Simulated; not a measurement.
# Run report: NbN₃H₅Cl, molecular dynamics (part 1 of 2)

NbN₃H₅Cl, SMILES [NH]=[Nb]([NH2])([NH2])[Cl], computed with RKS revPBE-d4/def2-SVP.

The geometry comes from this level: PBE0-D4/def2-TZVP. Figures and captions count atoms from 1; the log counts them from 0 in places.

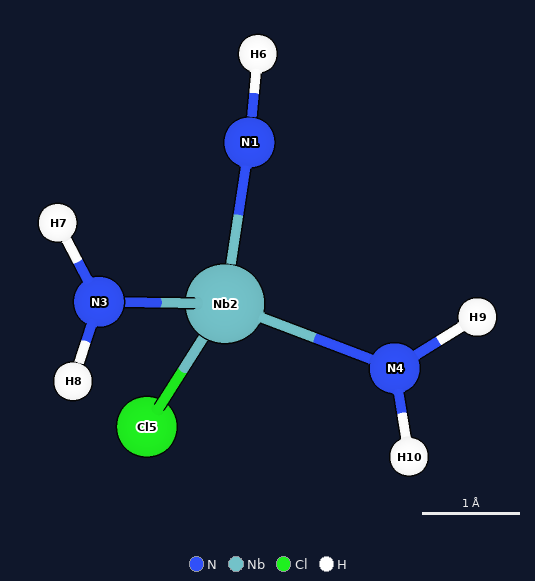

The starting structure (ball-and-stick view, seen at a tilt; atoms are numbered from 1 in the order of the input). Sticks mark near contacts. Bond lengths as drawn: Cl–Nb 2.34 Å, H–N 1.01 Å and N–Nb 1.74 to 1.97 Å.

Input:
```yaml
crystal:
  periodic: [false, false, false]
  atoms:
    - {symbol: N, position_ang: [-1.232860, 0.921794, -0.965470]}
    - {symbol: Nb, position_ang: [-0.012656, -0.198706, -0.433351]}
    - {symbol: N, position_ang: [-0.801708, -1.135135, 1.107993]}
    - {symbol: N, position_ang: [1.527827, 0.913906, 0.080691]}
    - {symbol: Cl, position_ang: [0.610705, -1.733008, -2.080162]}
    - {symbol: H, position_ang: [-1.930525, 1.479709, -1.434766]}
    - {symbol: H, position_ang: [-1.726826, -0.988922, 1.481082]}
    - {symbol: H, position_ang: [-0.288543, -1.779021, 1.695451]}
    - {symbol: H, position_ang: [1.579272, 1.919121, 0.023103]}
    - {symbol: H, position_ang: [2.358313, 0.549163, 0.528229]}
basis:
  gaussian: {orbitals: def2-SVP}
hamiltonian: {xc: {name: revPBE}, dispersion: d4}
md: {timestep: 1 fs, n_steps: 30, ensemble: nve, temperature: 1500, initial_velocities: maxwell_boltzmann, seed: 780}
```

Run as:
```bash
dft run in.yaml --threads 4 --pin off --events-out ev --progress --plain --max-ram 10444MiB
```

The program's output:
```
Functional definition: revPBE
  name "revPBE"
  cite "Zhang & Yang, Phys. Rev. Lett. 80, 890 (1998) doi:10.1103/PhysRevLett.80.890"
  cite "Perdew, Burke & Ernzerhof, Phys. Rev. Lett. 77, 3865 (1996) doi:10.1103/PhysRevLett.77.3865"
  parameter kappa = 1.245
  parameter beta = 0.06672455060314922
  exchange = pbe_x(kappa = kappa, mu = beta*pi^2/3)
  correlation = pbe_c(beta = beta)
1278 factors; their error is unknown
mean field evaluation 1: about -18594.9580 eV, gradient 1.1e2 eV
mean field evaluation 2: about -18387.5301 eV, gradient 2.9e2 eV
mean field evaluation 4: about -18613.8890 eV, gradient 5.2e1 eV
mean field evaluation 8: about -18619.8032 eV, gradient 1.7e0 eV
mean field evaluation 16: about -18619.7558 eV, gradient 1.3e-3 eV
mean field -18619.75575525 eV, -684.2634030816 hartree, gradient 2.0e-5 eV, S^2 0.000000; 0 other end points of the search recorded, 0 dependent functions left out
the calculation of the forces begins
reference -18619.75585473 eV, -684.2634067375 hartree; 28, 28 occupied and 88, 88 virtual orbitals, 1278 factors
md step     0: t =     0.00 fs  T =  1500.0 K  F+E_penalty+E_count = -18620.42032592 eV  E_kin = 1.551120 eV  conserved = -18618.86920593 eV  (33 SCF iters)
these checks for a lower state are left out or cut short: starts, cluster_reference, orbital_swaps, neighbouring_geometries, increment
1278 factors; their error is unknown
mean field -18619.57398216 eV, -684.2567230437 hartree, gradient 1.1e-5 eV, S^2 0.000000; 0 other end points of the search recorded, 0 dependent functions left out
the calculation of the forces begins
reference -18619.57408195 eV, -684.2567267109 hartree; 28, 28 occupied and 88, 88 virtual orbitals, 1278 factors
md step     1: t =     1.00 fs  T =  1344.2 K  F+E_penalty+E_count = -18620.24082685 eV  E_kin = 1.389996 eV  conserved = -18618.85083036 eV  (32 SCF iters, 5 dispersion substeps)
[... from here on the SCF iterations and repeated set-up lines of each step are left out, up to the last step ...]
md step     2: t =     2.00 fs  T =  1164.0 K  F+E_penalty+E_count = -18620.03633615 eV  E_kin = 1.203662 eV  conserved = -18618.83267449 eV  (33 SCF iters, 5 dispersion substeps)
md step     3: t =     3.00 fs  T =  1154.8 K  F+E_penalty+E_count = -18620.04590369 eV  E_kin = 1.194194 eV  conserved = -18618.85170922 eV  (34 SCF iters, 5 dispersion substeps)
md step     4: t =     4.00 fs  T =  1137.7 K  F+E_penalty+E_count = -18620.03415088 eV  E_kin = 1.176511 eV  conserved = -18618.85763955 eV  (34 SCF iters, 5 dispersion substeps)
md step     5: t =     5.00 fs  T =   997.3 K  F+E_penalty+E_count = -18619.88151952 eV  E_kin = 1.031331 eV  conserved = -18618.85018833 eV  (35 SCF iters, 5 dispersion substeps)
md step     6: t =     6.00 fs  T =   807.9 K  F+E_penalty+E_count = -18619.67951886 eV  E_kin = 0.835441 eV  conserved = -18618.84407769 eV  (34 SCF iters, 5 dispersion substeps)
md step     7: t =     7.00 fs  T =   676.6 K  F+E_penalty+E_count = -18619.53635411 eV  E_kin = 0.699623 eV  conserved = -18618.83673138 eV  (34 SCF iters, 5 dispersion substeps)
md step     8: t =     8.00 fs  T =   695.3 K  F+E_penalty+E_count = -18619.56018446 eV  E_kin = 0.718998 eV  conserved = -18618.84118633 eV  (34 SCF iters, 5 dispersion substeps)
md step     9: t =     9.00 fs  T =   785.8 K  F+E_penalty+E_count = -18619.67410094 eV  E_kin = 0.812623 eV  conserved = -18618.86147758 eV  (35 SCF iters, 5 dispersion substeps)
md step    10: t =    10.00 fs  T =   723.2 K  F+E_penalty+E_count = -18619.60722177 eV  E_kin = 0.747838 eV  conserved = -18618.85938426 eV  (34 SCF iters, 5 dispersion substeps)
md step    11: t =    11.00 fs  T =   555.0 K  F+E_penalty+E_count = -18619.40731437 eV  E_kin = 0.573886 eV  conserved = -18618.83342810 eV  (34 SCF iters, 5 dispersion substeps)
md step    12: t =    12.00 fs  T =   548.5 K  F+E_penalty+E_count = -18619.40864439 eV  E_kin = 0.567207 eV  conserved = -18618.84143772 eV  (34 SCF iters, 5 dispersion substeps)
md step    13: t =    13.00 fs  T =   648.1 K  F+E_penalty+E_count = -18619.52626236 eV  E_kin = 0.670191 eV  conserved = -18618.85607093 eV  (34 SCF iters, 5 dispersion substeps)
md step    14: t =    14.00 fs  T =   666.1 K  F+E_penalty+E_count = -18619.54110590 eV  E_kin = 0.688814 eV  conserved = -18618.85229180 eV  (34 SCF iters, 5 dispersion substeps)
md step    15: t =    15.00 fs  T =   607.7 K  F+E_penalty+E_count = -18619.47549278 eV  E_kin = 0.628420 eV  conserved = -18618.84707256 eV  (34 SCF iters, 5 dispersion substeps)
md step    16: t =    16.00 fs  T =   555.1 K  F+E_penalty+E_count = -18619.41516170 eV  E_kin = 0.574020 eV  conserved = -18618.84114126 eV  (34 SCF iters, 5 dispersion substeps)
md step    17: t =    17.00 fs  T =   604.1 K  F+E_penalty+E_count = -18619.46172245 eV  E_kin = 0.624725 eV  conserved = -18618.83699789 eV  (34 SCF iters, 5 dispersion substeps)
md step    18: t =    18.00 fs  T =   780.8 K  F+E_penalty+E_count = -18619.65906895 eV  E_kin = 0.807385 eV  conserved = -18618.85168399 eV  (34 SCF iters, 5 dispersion substeps)
md step    19: t =    19.00 fs  T =   902.6 K  F+E_penalty+E_count = -18619.79911020 eV  E_kin = 0.933333 eV  conserved = -18618.86577734 eV  (33 SCF iters, 5 dispersion substeps)
md step    20: t =    20.00 fs  T =   834.8 K  F+E_penalty+E_count = -18619.71044994 eV  E_kin = 0.863255 eV  conserved = -18618.84719496 eV  (34 SCF iters, 5 dispersion substeps)
md step    21: t =    21.00 fs  T =   786.5 K  F+E_penalty+E_count = -18619.64781412 eV  E_kin = 0.813334 eV  conserved = -18618.83448032 eV  (34 SCF iters, 5 dispersion substeps)
md step    22: t =    22.00 fs  T =   894.2 K  F+E_penalty+E_count = -18619.77753894 eV  E_kin = 0.924675 eV  conserved = -18618.85286419 eV  (34 SCF iters, 5 dispersion substeps)
md step    23: t =    23.00 fs  T =   972.5 K  F+E_penalty+E_count = -18619.86259601 eV  E_kin = 1.005651 eV  conserved = -18618.85694487 eV  (34 SCF iters, 5 dispersion substeps)
md step    24: t =    24.00 fs  T =   927.9 K  F+E_penalty+E_count = -18619.80977181 eV  E_kin = 0.959507 eV  conserved = -18618.85026527 eV  (34 SCF iters, 5 dispersion substeps)
md step    25: t =    25.00 fs  T =   828.6 K  F+E_penalty+E_count = -18619.70240636 eV  E_kin = 0.856871 eV  conserved = -18618.84553493 eV  (34 SCF iters, 5 dispersion substeps)
md step    26: t =    26.00 fs  T =   761.7 K  F+E_penalty+E_count = -18619.62690035 eV  E_kin = 0.787631 eV  conserved = -18618.83926959 eV  (34 SCF iters, 5 dispersion substeps)
md step    27: t =    27.00 fs  T =   806.3 K  F+E_penalty+E_count = -18619.67516842 eV  E_kin = 0.833730 eV  conserved = -18618.84143883 eV  (34 SCF iters, 5 dispersion substeps)
md step    28: t =    28.00 fs  T =   908.2 K  F+E_penalty+E_count = -18619.79919895 eV  E_kin = 0.939157 eV  conserved = -18618.86004209 eV  (33 SCF iters, 5 dispersion substeps)
md step    29: t =    29.00 fs  T =   866.0 K  F+E_penalty+E_count = -18619.75526448 eV  E_kin = 0.895484 eV  conserved = -18618.85978060 eV  (34 SCF iters, 5 dispersion substeps)
these checks for a lower state are left out or cut short: starts, cluster_reference, orbital_swaps, neighbouring_geometries, increment
1278 factors; their error is unknown
mean field -18618.94362312 eV, -684.2335577762 hartree, gradient 1.2e-5 eV, S^2 0.000000; 0 other end points of the search recorded, 0 dependent functions left out
the calculation of the forces begins
reference -18618.94372236 eV, -684.2335614234 hartree; 28, 28 occupied and 88, 88 virtual orbitals, 1278 factors
1278 factors; their error is unknown
mean field evaluation 256: about -18618.9436 eV, gradient 2.0e-5 eV
mean field -18618.94362312 eV, -684.2335577762 hartree, gradient 2.0e-5 eV, S^2 0.000000; 1 other end points of the search recorded, 0 dependent functions left out
the calculation of the forces begins
reference -18618.94372236 eV, -684.2335614234 hartree; 28, 28 occupied and 88, 88 virtual orbitals, 1278 factors
md step    30: t =    30.00 fs  T =   715.0 K  F+E_penalty+E_count = -18619.57399983 eV  E_kin = 0.739348 eV  conserved = -18618.83465221 eV  (34 SCF iters, 5 dispersion substeps)
```

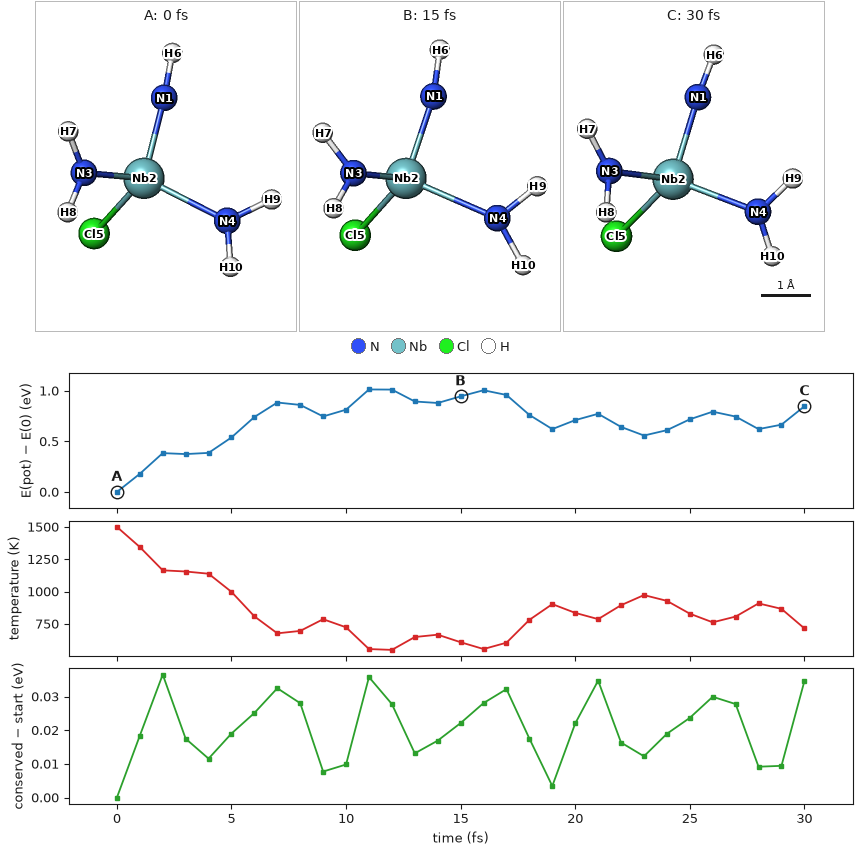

Frames of the molecular dynamics (ball-and-stick, seen at a tilt) above the curves, on which the letters mark them. The trajectory kept here has 31 frames over 30 fs. The temperature starts at 1500 K, ranges from 549 to 1500 K and averages 797 K over the second half. The potential energy ends 0.846 eV above its first value. The conserved quantity stays within 0.037 eV. After an unweighted best fit of the last frame on the first, the root-mean-square displacement is 0.28 Å.

```
Total energy: -18619.57409908 eV, -684.2567273404 hartree
Atom 0 at    -1.188644     1.047659    -0.804408 Å, force     2.563358    -3.175459     0.666633 eV/Å
Atom 1 at     0.020133    -0.191578    -0.484759 Å, force    -1.672421    -0.759795     2.564850 eV/Å
Atom 2 at    -0.871952    -1.151930     1.240060 Å, force     1.803152     0.472927    -1.452237 eV/Å
Atom 3 at     1.391190     1.050534     0.239067 Å, force    -3.389302    -0.383152    -0.563938 eV/Å
Atom 4 at     0.600173    -1.869974    -2.143705 Å, force    -0.069570     0.630397     0.349923 eV/Å
Atom 5 at    -1.777411     1.737452    -1.099985 Å, force    -2.522319     2.667285    -1.134208 eV/Å
Atom 6 at    -1.868485    -1.110978     1.526182 Å, force     0.748182     0.019504     0.063692 eV/Å
Atom 7 at    -0.209898    -1.573850     1.958604 Å, force    -1.249508     0.497466    -0.801331 eV/Å
Atom 8 at     1.124776     2.013213     0.408643 Å, force     0.334806     0.403559     0.095901 eV/Å
Atom 9 at     2.331363     0.859987     0.198556 Å, force     3.453621    -0.372732     0.210714 eV/Å
Dipole moment:     0.114679     0.538235     0.446627 e Å
```

Trajectory as extended XYZ (Å, eV, eV/Å), 31 frames, from step=0 to step=30:
```
10
Properties=species:S:1:pos:R:3:forces:R:3 step=0 time_fs=0.0 energy=-18620.42033 temperature=1500.0
N    -1.2329    0.9218   -0.9655   -0.1879   0.2419   0.0566
Nb   -0.0127   -0.1987   -0.4334    0.4175  -0.4308   0.0873
N    -0.8017   -1.1351    1.1080    0.1310   0.2057  -0.3940
N     1.5278    0.9139    0.0807   -0.3624  -0.2283  -0.1763
Cl    0.6107   -1.7330   -2.0802    0.1117  -0.2747  -0.2945
H    -1.9305    1.4797   -1.4348   -0.4635   0.3690  -0.3151
H    -1.7268   -0.9889    1.4811   -0.6423   0.0608   0.3155
H    -0.2885   -1.7790    1.6955    0.3214  -0.4401   0.4221
H     1.5793    1.9191    0.0231    0.0974   0.7115  -0.0108
H     2.3583    0.5492    0.5282    0.5772  -0.2150   0.3092
10
Properties=species:S:1:pos:R:3:forces:R:3 step=1 time_fs=1.0 energy=-18620.24083 temperature=1344.2
N    -1.2287    0.9304   -0.9577    1.4923  -1.1798   1.2273
Nb   -0.0160   -0.2023   -0.4332    1.1084   0.0789  -0.1811
N    -0.7917   -1.1221    1.0965   -0.0240  -0.7896   0.9277
N     1.5363    0.9262    0.0941   -2.4161   0.1279  -1.1354
Cl    0.6106   -1.7375   -2.0822    0.0896  -0.2557  -0.2686
H    -1.8961    1.4519   -1.4157   -2.2259   1.7702  -1.5131
H    -1.7578   -0.9745    1.4196    0.2954  -0.2409   0.2163
H    -0.2485   -1.7908    1.6993   -0.7244   0.6078  -0.4109
H     1.5376    1.9316    0.0197    0.1773   0.6650   0.0335
H     2.3535    0.5792    0.4939    2.2274  -0.7837   1.1043
10
Properties=species:S:1:pos:R:3:forces:R:3 step=2 time_fs=2.0 energy=-18620.03634 temperature=1164.0
N    -1.2234    0.9382   -0.9490    1.9894  -1.6195   1.6394
Nb   -0.0192   -0.2059   -0.4331    1.8165   0.5246  -0.4680
N    -0.7818   -1.1096    1.0857   -0.4752  -1.4198   1.8314
N     1.5431    0.9387    0.1068   -3.3542   0.3977  -1.4708
Cl    0.6105   -1.7421   -2.0843    0.0683  -0.2412  -0.2466
H    -1.8830    1.4410   -1.4111   -2.8505   2.2363  -1.9693
H    -1.7859   -0.9623    1.3601    1.1364  -0.4835   0.1995
H    -0.2154   -1.7967    1.6992   -1.3913   1.2126  -0.8759
H     1.4977    1.9505    0.0166    0.2963   0.2381   0.1136
H     2.3700    0.6017    0.4701    2.7643  -0.8453   1.2468
10
Properties=species:S:1:pos:R:3:forces:R:3 step=3 time_fs=3.0 energy=-18620.04590 temperature=1154.8
N    -1.2168    0.9449   -0.9393    0.5647  -0.5803   0.7268
Nb   -0.0223   -0.2094   -0.4330    2.5420   0.8894  -0.7673
N    -0.7721   -1.0981    1.0762   -0.9656  -1.7130   2.2727
N     1.5477    0.9514    0.1184   -2.5683   0.1298  -1.0798
Cl    0.6105   -1.7467   -2.0865    0.0483  -0.2319  -0.2288
H    -1.8972    1.4515   -1.4254   -1.6084   1.2834  -1.1184
H    -1.8031   -0.9548    1.3026    1.6095  -0.6262   0.2959
H    -0.1956   -1.7911    1.6907   -1.6550   1.3688  -0.9692
H     1.4606    1.9717    0.0146    0.4640  -0.2814   0.2081
H     2.4130    0.6162    0.4582    1.5688  -0.2386   0.6600
10
Properties=species:S:1:pos:R:3:forces:R:3 step=4 time_fs=4.0 energy=-18620.03415 temperature=1137.7
N    -1.2098    0.9511   -0.9290   -1.3910   0.8229  -0.5953
Nb   -0.0251   -0.2129   -0.4330    3.2304   1.2188  -1.0909
N    -0.7632   -1.0877    1.0682   -1.3756  -1.6914   2.2929
N     1.5504    0.9641    0.1293   -1.1258  -0.3986  -0.5416
Cl    0.6104   -1.7514   -2.0888    0.0284  -0.2232  -0.2100
H    -1.9268    1.4743   -1.4504    0.1638  -0.0223   0.1466
H    -1.8049   -0.9533    1.2479    1.6241  -0.6672   0.4703
H    -0.1917   -1.7723    1.6729   -1.5345   1.1065  -0.7131
H     1.4279    1.9902    0.0146    0.6332  -0.6507   0.2827
H     2.4710    0.6283    0.4526   -0.2530   0.5051  -0.0416
10
Properties=species:S:1:pos:R:3:forces:R:3 step=5 time_fs=5.0 energy=-18619.88152 temperature=997.3
N    -1.2038    0.9580   -0.9192   -2.7185   1.7245  -1.5168
Nb   -0.0275   -0.2162   -0.4332    3.8215   1.5775  -1.4515
N    -0.7552   -1.0785    1.0618   -1.6961  -1.2993   1.8832
N     1.5524    0.9767    0.1398   -0.0458  -0.8904  -0.2243
Cl    0.6104   -1.7562   -2.0911    0.0074  -0.2103  -0.1852
H    -1.9548    1.4969   -1.4740    1.3715  -0.8801   1.0378
H    -1.7912   -0.9582    1.1977    1.1462  -0.6201   0.6802
H    -0.2024   -1.7429    1.6484   -1.0008   0.3907  -0.0690
H     1.4013    2.0024    0.0173    0.7498  -0.7639   0.3155
H     2.5265    0.6453    0.4467   -1.6353   0.9713  -0.4698
10
Properties=species:S:1:pos:R:3:forces:R:3 step=6 time_fs=6.0 energy=-18619.67952 temperature=807.9
N    -1.1997    0.9660   -0.9104   -3.2693   2.0278  -1.9269
Nb   -0.0295   -0.2193   -0.4334    4.2886   2.0126  -1.8593
N    -0.7483   -1.0703    1.0567   -1.9108  -0.5344   1.0938
N     1.5543    0.9886    0.1502    0.4668  -1.3171  -0.1293
Cl    0.6104   -1.7610   -2.0934   -0.0149  -0.1914  -0.1542
H    -1.9696    1.5110   -1.4876    1.9024  -1.2343   1.4524
H    -1.7665   -0.9690    1.1541    0.1840  -0.5151   0.8893
H    -0.2228   -1.7099    1.6231   -0.0875  -0.7535   0.9522
H     1.3819    2.0073    0.0230    0.7779  -0.6096   0.2996
H     2.5664    0.6716    0.4362   -2.3373   1.1151  -0.6175
10
Properties=species:S:1:pos:R:3:forces:R:3 step=7 time_fs=7.0 energy=-18619.53635 temperature=676.6
N    -1.1978    0.9754   -0.9029   -3.1651   1.8312  -1.9072
Nb   -0.0312   -0.2223   -0.4339    4.6200   2.5284  -2.2901
N    -0.7428   -1.0623    1.0524   -1.8496   0.2114   0.3497
N     1.5566    0.9995    0.1604    0.4812  -1.6943  -0.1837
Cl    0.6103   -1.7659   -2.0958   -0.0379  -0.1668  -0.1192
H    -1.9663    1.5134   -1.4873    1.8839  -1.1932   1.4675
H    -1.7401   -0.9847    1.1189   -1.0402  -0.4045   1.0480
H    -0.2439   -1.6840    1.6070    0.8171  -1.8737   1.9596
H     1.3699    2.0064    0.0316    0.7019  -0.2400   0.2396
H     2.5840    0.7085    0.4199   -2.4113   1.0014  -0.5643
10
Properties=species:S:1:pos:R:3:forces:R:3 step=8 time_fs=8.0 energy=-18619.56018 temperature=695.3
N    -1.1980    0.9861   -0.8967   -2.4232   1.1624  -1.4541
Nb   -0.0323   -0.2249   -0.4346    4.7805   3.0638  -2.6433
N    -0.7385   -1.0543    1.0483   -1.3738   0.1293   0.4596
N     1.5592    1.0094    0.1706   -0.0419  -1.9460  -0.3611
Cl    0.6103   -1.7708   -2.0982   -0.0607  -0.1369  -0.0819
H    -1.9449    1.5043   -1.4730    1.3174  -0.7685   1.0681
H    -1.7236   -1.0044    1.0938   -1.9045  -0.3362   1.0879
H    -0.2573   -1.6760    1.6096    1.0061  -2.0624   2.1286
H     1.3647    2.0032    0.0425    0.5290   0.2232   0.1515
H     2.5784    0.7551    0.3981   -1.8289   0.6714  -0.3553
10
Properties=species:S:1:pos:R:3:forces:R:3 step=9 time_fs=9.0 energy=-18619.67410 temperature=785.8
N    -1.2000    0.9976   -0.8915   -0.9630  -0.0143  -0.4736
Nb   -0.0329   -0.2273   -0.4356    4.7716   3.5600  -2.8668
N    -0.7352   -1.0461    1.0445   -0.9860  -0.9667   1.6056
N     1.5617    1.0178    0.1805   -1.2613  -1.9276  -0.6602
Cl    0.6102   -1.7757   -2.1007   -0.0826  -0.1029  -0.0445
H    -1.9110    1.4879   -1.4485    0.0906   0.1096   0.1480
H    -1.7252   -1.0272    1.0790   -1.7801  -0.3049   1.0067
H    -0.2610   -1.6878    1.6325    0.3846  -1.1151   1.2425
H     1.3645    2.0021    0.0548    0.2980   0.5988   0.0639
H     2.5554    0.8081    0.3730   -0.4719   0.1630  -0.0216
```

The run behind this (10 atoms in its input) needed 46 s of wall time on 4 threads of Arm Neoverse V2. The host was shared, so the time is rough. The program was a development build.
